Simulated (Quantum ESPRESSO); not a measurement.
# BP (F-43m): the optical phonon with free carriers

How do free electrons and holes shift the highest zone-centre mode of BP (F-43m) at a fixed lattice?

Program: Quantum ESPRESSO 7.5. Level of theory: DFT LDA, scalar-relativistic, plane waves, PseudoDojo norm-conserving pseudopotentials. Results are calculated unless marked as measured.

### Step 1. Set-up

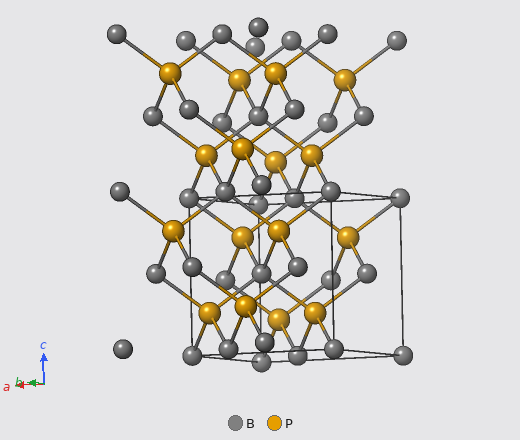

The cell as given, from a free direction (boron grey, phosphorus orange). 1×2×2 cells are drawn. This picture shows the conventional cell, with its axes. Bonds to atoms that aren't drawn are left out. Some periodic images of atoms are drawn too.

This is the cell after its relaxation at this level of theory, not the database cell from which that began.

### Step 2. Charged cells

Carriers are added with tot_charge, against a uniform background, at the lattice of the undoped crystal. Gaussian smearing of 0.008 Ry and the mesh 20×20×20 serve all runs. The response is static (adiabatic), with no LO-TO term.

The program printed:

```text
[banners, grids, parts of the stress and lines that vanish by symmetry left out]
Program PHONON v.7.5
     Reading xml data from directory:

[...]
Exchange-correlation= PW
                           (   1   4   0   0   0   0   0)
[...]
kinetic-energy cut-off    =      84.0000  Ry
     charge density cut-off    =     336.0000  Ry
     convergence threshold     =      1.0E-18
[...]
Exchange-correlation= PW
                           (   1   4   0   0   0   0   0)
[...]
q = (   0.0000000   0.0000000   0.0000000 )
     25 Sym.Ops. (with q -> -q+G )
     G cutoff =  611.9419  (  15905 G-vectors)     FFT grid: ( 36, 36, 36)
     number of k points=   256  Gaussian smearing, width (Ry)=  0.0080
[...]
Mode symmetry, T_d (-43m)  point group:
[...]
Representation #   1 modes #   1   2   3
[...]
End of self-consistent calculation
     Convergence has been achieved
     Representation #   2 modes #   4   5   6
[...]
End of self-consistent calculation
     Convergence has been achieved
[...]
q = (    0.000000000   0.000000000   0.000000000 )
[...]
freq (    1) =      -0.014157 [THz] =      -0.472214 [cm-1]
     freq (    2) =      -0.014157 [THz] =      -0.472214 [cm-1]
     freq (    3) =      -0.014157 [THz] =      -0.472214 [cm-1]
     freq (    4) =      21.429199 [THz] =     714.801145 [cm-1]
     freq (    5) =      21.429199 [THz] =     714.801145 [cm-1]
     freq (    6) =      21.429199 [THz] =     714.801145 [cm-1]
[...]
Mode symmetry, T_d (-43m)  point group:
     freq (   1-   3) =         -0.5  [cm-1]   --> T_2  G_15 P_4   I+R
     freq (   4-   6) =        714.8  [cm-1]   --> T_2  G_15 P_4   I+R

   JOB DONE.
```

```
electrons added a cell  density (10²¹ cm⁻³; holes negative)  ω (cm⁻¹)  shift (cm⁻¹)
                 -0.06                                -2.66     714.8        -106.4
                 -0.04                                -1.77     730.3         -90.9
                 -0.02                                -0.89     740.3         -80.9
                 -0.01                                -0.44     770.0         -51.2
                     0                                 0.00     821.2          +0.0
                  0.01                                 0.44     817.9          -3.2
                  0.02                                 0.89     814.9          -6.3
                  0.04                                 1.77     808.9         -12.3
                  0.06                                 2.66     803.8         -17.4
```

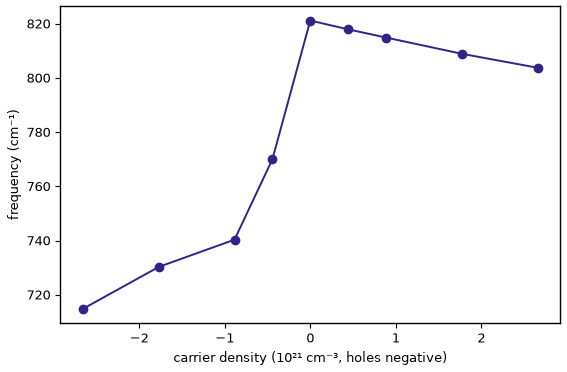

Frequency against carrier density.

### Step 3. Slopes

One electron in a cell of 22.59 Å³ is 44.3 × 10²¹ cm⁻³. Straight lines through the points give -6.6 cm⁻¹ for each 10²¹ electrons a cm³ and -34.9 cm⁻¹ for each 10²¹ holes a cm³.

### Step 4. Outcome

| Quantity | Value |
| --- | --- |
| shift for 10²¹ electrons a cm³ | -6.6 cm⁻¹ |
| shift for 10²¹ holes a cm³ | -35 cm⁻¹ |

At the highest densities run, electrons move the mode of BP (F-43m) by -17.4 cm⁻¹ and holes by -106.4 cm⁻¹. The points scatter by up to 13.0 cm⁻¹ about smooth curves, so the mesh is too coarse for these densities and the slopes are no property of the crystal. Small Fermi pockets are hard to sample, so the values hang on mesh and smearing, most of all at low density. The static response lets carriers repopulate as the atoms move, which real carriers can't follow at optical frequencies; measured shifts can be smaller, and dopant atoms and the change of lattice constant are left out.

Measured cost of this study's runs, whether or not they are used above (LDA, BP, 2 atoms, k-mesh 20×20×20, cutoff 84 Ry), all on 8 MPI ranks of Arm Neoverse V1, shared host:

| program | run | runs | wall time |
| --- | --- | --- | --- |
| Quantum ESPRESSO's pw.x | SCF | 9 | 12 s each |
| Quantum ESPRESSO's ph.x | phonons by linear response | 9 | 90 to 96 s each |

Each time is that of one step. Some steps read the files of earlier runs, which need not all be listed here.

[Host names and launcher messages were left out of these logs when they were recorded.]

[Logs are printed without paths, hosts, clocks, repeated set-up lines and the standing remarks that a program may print on its own settings, such as how far it seeks lower states.]

[Hosts, paths, dates, database ids (printed as entryN), source tags and the programs' standing remarks are cut or masked in the printed files.]
